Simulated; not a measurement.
# Ba_Al (+1) in a 72-atom cell of AlN (P6_3mc), part 2 of 2

How does the lattice of AlN (P6_3mc) respond to Ba_Al at charge +1, and which states lie at the filling edge? The model is a cell of 72 host atoms with 1 Al taken out and 1 Ba put in.

Plane-wave PAW DFT, r2SCAN; relaxation and single points of a defect supercell at fixed charge in a uniform background.

So far: Starting point; Geometry, r2SCAN.

## 2. Geometry, r2SCAN (continued)

Level of this step: plane-wave PAW DFT, r2SCAN; relaxation of all atoms of a defect supercell at fixed charge in a uniform background; PAW set soft_1.

Step by step:

| step | energy less that of the first step (eV) | largest force component (eV/Å) |
| --- | --- | --- |
| 1 | 0.0000 | 11.4676 |
| 2 | -6.8989 | 5.2923 |
| 3 | -9.7839 | 2.5405 |
| 4 | -10.6645 | 0.9486 |
| 5 | -10.7026 | 0.7493 |
| 6 | -10.7982 | 0.2799 |
| 7 | -10.7199 | 0.6175 |
| 8 | -10.8103 | 0.0883 |
| 9 | -10.7974 | 0.3134 |
| 10 | -10.8144 | 0.0510 |
| 11 | -10.8188 | 0.1081 |
| 12 | -10.8293 | 0.3047 |
| 13 | -10.8369 | 0.5675 |
| 14 | -10.8854 | 0.5635 |
| 15 | -10.9369 | 0.4417 |
| 16 | -10.9682 | 0.2250 |
| 17 | -10.9838 | 0.1186 |
| 18 | -10.9883 | 0.0553 |
| 19 | -10.9888 | 0.0201 |
| 20 | -10.9889 | 0.0067 |

Relaxation steps 7, 9 were tried and not accepted.

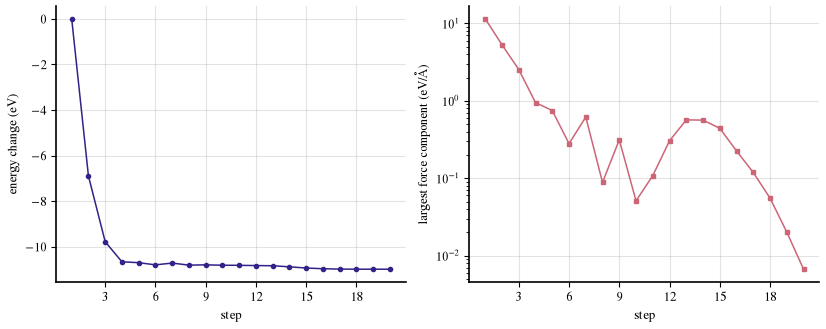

Energy and largest force along the relaxation.

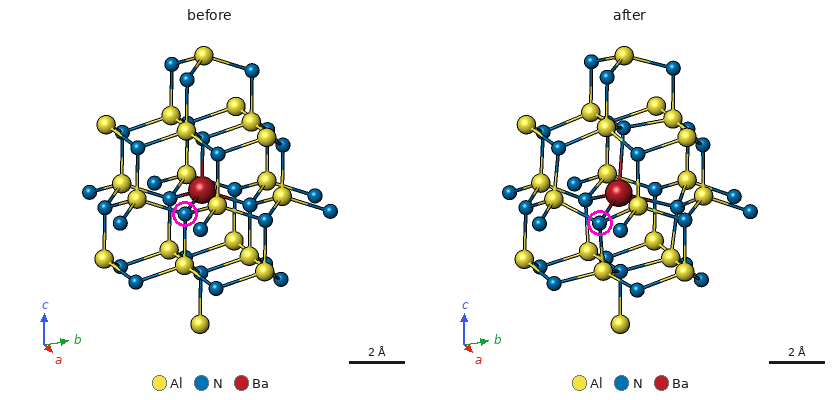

Before and after: the atoms that start within 5 Å of the centre. N35, which moves most, is ringed if it is among them.

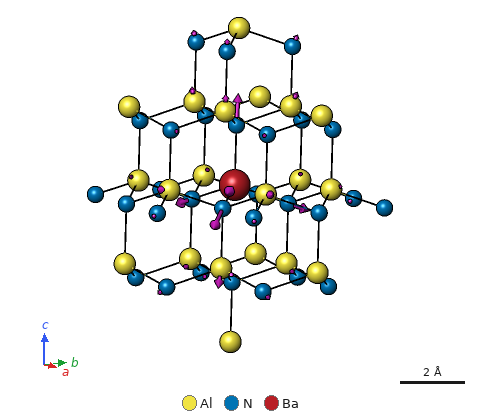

Displacements in the relaxation from the typed sites near the centre, exaggerated, the mean shift taken out; the longest in the cell stands for 0.66 Å.

The atoms that moved most (Å, from the sites as typed, ahead of the random displacement, the mean shift of all atoms taken out):

```
atom      dx      dy      dz  length
 N35   0.532  -0.306  -0.230   0.655
 N40  -0.053   0.030   0.397   0.401
Ba34   0.278  -0.168  -0.060   0.330
 N11  -0.270  -0.111  -0.094   0.307
 N43  -0.037   0.282  -0.094   0.299
Al33   0.105  -0.060  -0.191   0.226
Al26   0.074  -0.132   0.012   0.152
Al58   0.151   0.004   0.011   0.152
```

The largest force component ends at 0.0067 eV/Å, within the tolerance of 0.02 eV/Å. The energy fell by 10.99 eV, counted from the randomly displaced start.

Neighbours of Ba34 at the end:

```
atom  distance (Å)
 N35         2.216
 N11         2.348
 N43         2.349
 N40         2.388
 N36         2.964
Al26         2.979
Al58         2.985
Al37         3.062
Al33         3.065
```

## 3. Single point

The relaxed structure is kept and the sampling changed to a 2×2×2 shifted mesh. This run also reports how far each state near the gap is spread.

The sampling is now a 2×2×2 shifted mesh.

qp1.point/input.yaml reads:

```yaml
crystal:
  checkpoint: "../qp1.relax.run"
  host: checkpoint
total_charge: 1
basis:
  ecutwfc: 500
  xc_grid: 2
hamiltonian:
  xc: r2scan
  pseudopotentials: { kind: paw, paw: { folder: soft_1 } }
kpoints:
  mp_grid: { grid: [2, 2, 2], shift: [0.5, 0.5, 0.5] }
scf:
  occupations: { method: fermi_dirac, width: 0.01 }
  max_iter: 100
output:
  forces: true
  eigenvalues: true
  charged_corrections:
    epsilon: [4.49, 4.49, 4.72]
    static_epsilon: [8.15, 8.15, 9.65]
    defect_position: [0.444444, 0.555556, 0.499602]
  eigenstates: { localisation: true }
  populations: true
  band_densities: [{ bands: [v1, v1] }, { bands: [c1, c1] }]
  write_density: true
  write_potential: true
  volumetric_format: npy
checkpoint:
  read: "../qp1.relax.run"
  write: "../qp1.point.run"
  compress: false
  write_wavefunctions: false
  write_every: 100000
```

The run is started by

```sh
$ dft run input.yaml --threads 4 --pin off --max-ram 7536MiB --backend cpu --events-out ev --progress --plain --runs-dir out
```

Numbers of over 12 decimals in the logs are rounded to 6 here.

What it wrote:

```text
[...]
crystal.checkpoint: the structure is that of <dir>, a `relax` run, at its step 20: its result, under r2scan at a charge of 1 e; 72 atoms read, 0 with a starting moment; crystal.structure_sha256 for this input is
[...]
Crystal: 72 atoms, lattice volume = 748.907 Å³
Basis set: ecut = 500 eV, 18913 PW (Γ), exchange–correlation on 144×144×150 points (8 copies of the dense FFT grid, shifted against one another)
Bands: 219, of which v1, the nominal top of the filled ones, is band 147 counted from 1 (146 counted from 0)
Symmetry: 1 space group operations
[...]
k-points: 4 of 8 (time reversal used)
[...]
Stability of the state it starts from, as read at its close in the unpolarized treatment: not read negative (Ritz values of 1 − χ₀K, real part plus size of imaginary part, from 1.2 to 3.6, by its mixing steps under no symmetry)
[...]
SCF iter   9: F=-38849.520972 eV  HF=-38849.520972 eV  |F-HF|=3.35e-9  |Δ(HF+E_count)|=   9.15e-8  Δρ=2.82e-6  dr2=3.91e-8  dr2_τ=3.69e-9  ethr=3.40e-11  ⟨swp⟩=12.2  Hψ=5721  notcnv=0
SCF 1 converged in 9 iterations: F = -38849.520972 eV  dr2 = 3.91e-8
[...]
SCF converged after 9 iterations
Free energy (F): -38849.520972 eV
[...]
Internal energy: -38849.520972 eV  (E = F + TS)
E sigma→0 (E₀):  -38849.520972 eV
Fermi energy:    7.916118 eV
[...]
--- Forces (eV/Å), atoms counted from 1 ---
  atom   1  Al     0.01494981    -0.02187456    -0.01453808
  atom   2  Al    -0.11622572     0.01509269    -0.08358886
  [... 7 atoms left out ...]
  atom  10  Al     0.01534391     0.00150773    -0.05118592
  atom  11  N      0.10245456     0.07658293    -0.07433932
  [... 22 atoms left out ...]
  atom  34  Ba    -0.10774465     0.05772033     0.22227005
  atom  35  N      0.11767770    -0.06054282    -0.07937432
  atom  36  N     -0.02232090     0.02095717    -0.00206866
  [... 3 atoms left out ...]
  atom  40  N     -0.04970412     0.02542687     0.09159060
  atom  41  Al     0.03655235    -0.01233621     0.03785329
  atom  42  Al    -0.00678281    -0.03795725    -0.03444882
  atom  43  N     -0.01842150    -0.10247870    -0.07020315
  [... 22 atoms left out ...]
  atom  66  Al    -0.06543251     0.09781612    -0.07564387
  [... 6 atoms left out ...]
  max |Σ_I F_I| component: 3.16e-2 eV/Å
[...]
F Makov-Payne    = n/a  (the rows are of the electrons' constant alone; dft place-levels tells what screens the charge)
[...]
--- Band table (eV) ---
[...]
[... further k-points left out ...]
--- Löwdin populations: 72 sites ---
  site symbol       q [e]
     0     Al      1.8514
     1     Al      1.9054
  [... 7 atoms left out ...]
     9     Al      1.8826
    10      N      6.0922
  [... 22 atoms left out ...]
    33     Ba      7.6865
    34      N      5.9513
    35      N      6.0454
  [... 3 atoms left out ...]
    39      N      6.0857
    40     Al      1.8951
    41     Al      1.8824
    42      N      6.0972
  [... 22 atoms left out ...]
    65     Al      1.9046
  [... 6 atoms left out ...]
  spilling = 0.009249 (of n_electrons = 294.000000)
--- Band densities, each state counted as filled ---
  window                                       electrons  max residual (eV)  cut levels
  bands: [v1, v1]                               2.000000             2.3e-9           0
  bands: [c1, c1]                               2.000000             3.6e-4           0
```

Elapsed: 91 s, on 4 threads of Arm Neoverse V1, shared host; peak memory 4 GiB; 5.6 min of CPU time.

Under r2SCAN at a 2×2×2 shifted mesh the largest force component on this structure is 0.22 eV/Å, so it isn't at rest in these settings.

From eigenstates.tsv, first k-point; energies on the run's zero. The participation number counts the atoms that a state is spread over, of 72; bands count from 0.

| spin | band | energy (eV) | occupation | participation | largest share on | share |
| --- | --- | --- | --- | --- | --- | --- |
| both | 141 | 6.859 | 2.00 | 40.9 | N55 | 0.04 |
| both | 142 | 6.910 | 2.00 | 43.3 | N4 | 0.05 |
| both | 143 | 7.010 | 2.00 | 42.0 | N23 | 0.05 |
| both | 144 | 7.221 | 2.00 | 10.9 | N35 | 0.22 |
| both | 145 | 7.549 | 2.00 | 9.8 | N40 | 0.21 |
| both | 146 | 7.695 | 2.00 | 9.6 | N43 | 0.19 |
| both | 147 | 8.260 | 0.00 | 8.4 | N35 | 0.23 |
| both | 148 | 13.020 | 0.00 | 19.9 | Ba34 | 0.18 |
| both | 149 | 13.109 | 0.00 | 41.9 | Ba34 | 0.09 |
| both | 150 | 13.265 | 0.00 | 52.3 | Ba34 | 0.06 |
| both | 151 | 13.341 | 0.00 | 57.8 | Ba34 | 0.04 |

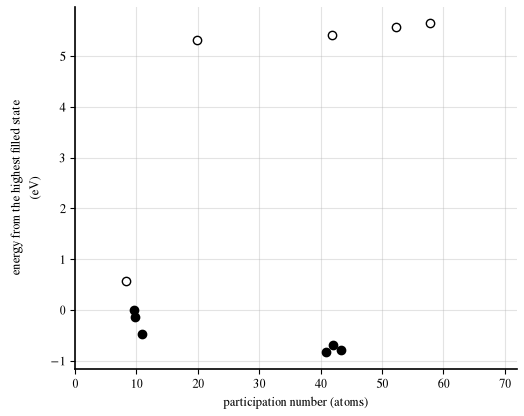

States next to the filling edge at the first k-point: energy against spread. Filled marks are occupied, open marks empty.

Under r2SCAN at the first k-point of a 2×2×2 shifted mesh, the highest filled state is spread over 10 of 72 atoms, and the lowest empty one, 0.56 eV above it, is spread over 8 of 72 atoms.

Löwdin populations of the atoms near the centre, and their excess over far atoms of the same element, which can also hold differences between inequivalent host sites (the log counts sites from 0):

```
atom  distance from the centre (Å)  electrons  excess
Ba34                          0.33      7.686       -
 N43                          2.18      6.097   0.033
 N11                          2.19      6.092   0.028
 N40                          2.30      6.086   0.022
 N35                          2.54      5.951  -0.113
 N36                          3.01      6.045  -0.019
Al42                          3.13      1.882   0.032
Al10                          3.14      1.883   0.032
```

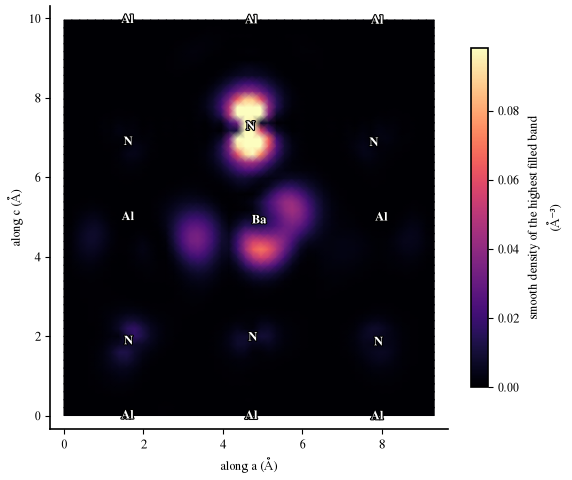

Smooth density of the highest filled band in the ac plane at fractional y = 0.556, through the centre, with atoms of Al and N and Ba within 0.45 Å of it.

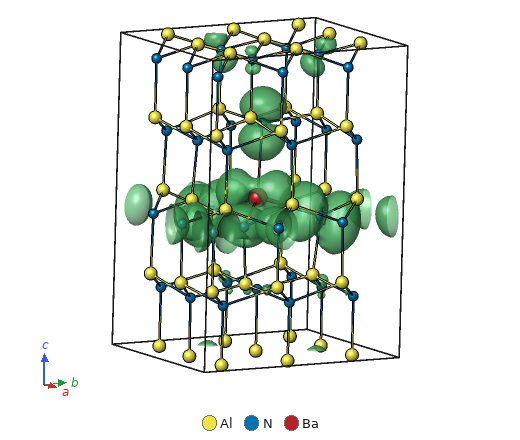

Surface of smooth density of the highest filled band = 0.015 Å⁻³, which holds about 70 % of the integral of its size.

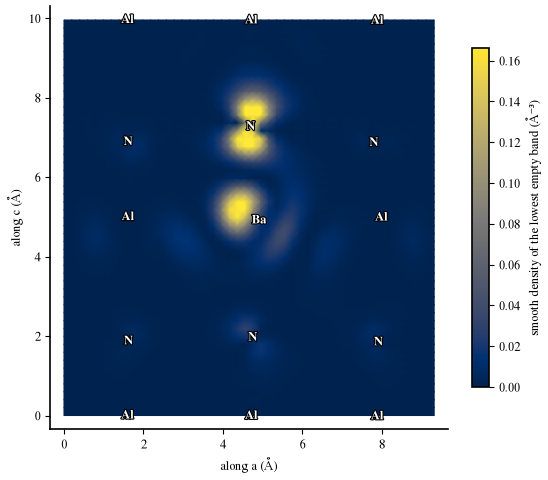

Smooth density of the lowest empty band in the ac plane at fractional y = 0.556, through the centre, with atoms of Al and N and Ba within 0.45 Å of it.

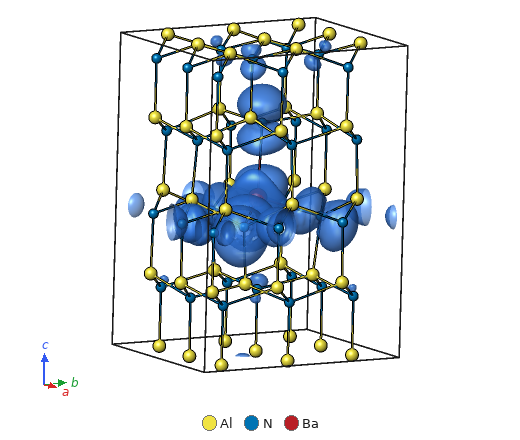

Surface of smooth density of the lowest empty band = 0.016 Å⁻³, which holds about 70 % of the integral of its size.

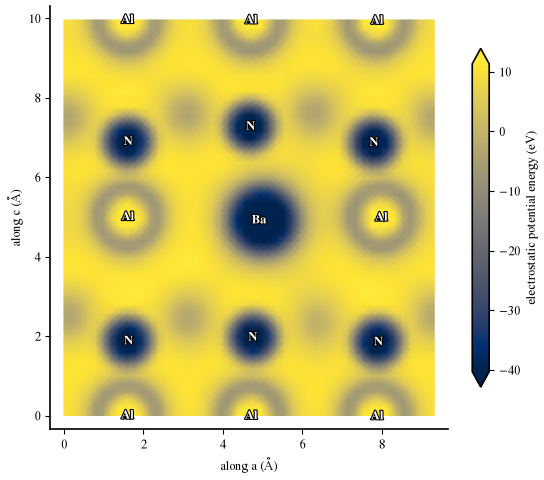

Electrostatic potential energy in the ac plane at fractional y = 0.556, through the centre, with atoms of Al and N and Ba within 0.45 Å of it. With pseudopotentials it is smooth inside the atoms' cores, unlike the true potential.

From the caveats of place-levels on the r2SCAN run of this state at a 2×2×2 shifted mesh, each cut to its opening words:

- charge +1: it parts from the run at its places by a charge that spreads by about 1.5 Å along one vector (1.4 Å or more is wide), by its potential at epsilon [4.49, 4.49, [...]
- charge +1: its alignment with the host at atomic sites is doubtful: the mean over the far sites moves by -0.0606 eV from their farther parts to their nearer, more than [...]
- charge +1: its displacements don't fall off away from the defect: farther atoms stand 0.028 Å off the host's places

## 4. Outcome

```yaml
charge: +1
total_moment: none, the run has no spin polarisation
energy_over_the_lowest_state_of_this_charge_uncorrected: 0.32 eV
energy_gained_in_the_first_finished_relaxation_of_this_state_as_set_up: 10.99 eV, from the randomly displaced start
largest_displacement_from_the_ideal_sites: 0.66 Å
neighbours_of_ba34: N 2.22, N 2.35, N 2.35, N 2.39, N 2.96, Al 2.98, Al 2.98 Å
correction_by_place_levels_image_charge_and_alignment_r2scan: 0.61 eV
move_of_ba34_off_its_site: 0.33 Å
highest_filled_state_at_the_first_k_point: spread over 10 of 72 atoms
lowest_empty_state_at_the_first_k_point: 0.56 eV above it, spread over 8 of 72 atoms
```

In words: At charge +1 the cell relaxes by 10.99 eV from its start (a figure that depends in part on that start) in its first finished relaxation; after the last one (r2SCAN) atoms stand up to 0.66 Å from the ideal sites; at the first k-point the highest filled state is spread over 10 of 72 atoms and the lowest empty one lies 0.56 eV above it. place-levels (r2SCAN) holds charge +1 at 2 μB (lowest) and 0 μB (0.30 eV over the lowest), and puts (+1/0) at 0.69 eV above the valence top, with a gap of 4.88 eV. Another run of this charge, with another spin or start, lies 0.32 eV lower under r2SCAN at a 2×2×2 shifted mesh, so this is not the ground state. The energy fell by 10.989 eV from the randomly displaced start; against the sites as typed, N35 ends farthest off, by 0.66 Å, once the mean shift is taken out. What this leaves open: r2SCAN makes the gap too small and tends to spread out bound carriers; spin–orbit coupling, which can matter with heavy atoms, is left out; force components of up to 0.22 eV/Å remain in a run at the final settings.

[Logs are printed without paths, hosts, clocks, repeated set-up lines and the standing remarks that a program may print on its own settings, such as how far it seeks lower states.]

[Hosts, paths, dates, database ids (printed as entryN), source tags and the programs' standing remarks are cut or masked in the printed files.]

[A defect's name tells the site on which it was built; relaxed atoms can leave that site.]

[For some hosts the program warned that the k-mesh of the response run may be too coarse for force constants and the static dielectric constant; such warnings are not shown here.]
